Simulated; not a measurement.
# Bands of Cs along high-symmetry lines

Cs in the cubic space group Im3̄m, with a = 6.067 Å. The bands below were taken from an LDA calculation by the program (a plane-wave cutoff of 420 eV and 6 × 6 × 6 k-points). Dots are the computed points. Zero is the Fermi level.

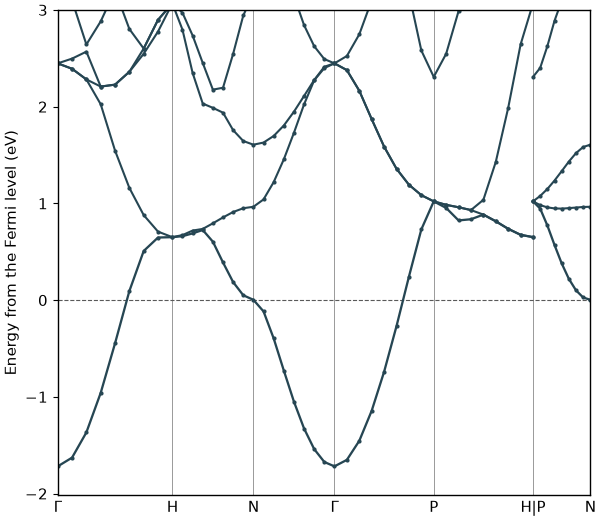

There is no gap: one band passes through the Fermi level on the path. It runs from −1.72 eV at Γ to 1.02 eV at P. Spin–orbit coupling isn't included.

The run (SCF and bands, LDA, Cs, 1 atom, k-mesh 6×6×6, cutoff 420 eV) took 2 s on 4 threads of Intel Xeon at 2.50GHz (Skylake/Cascade Lake), shared host.
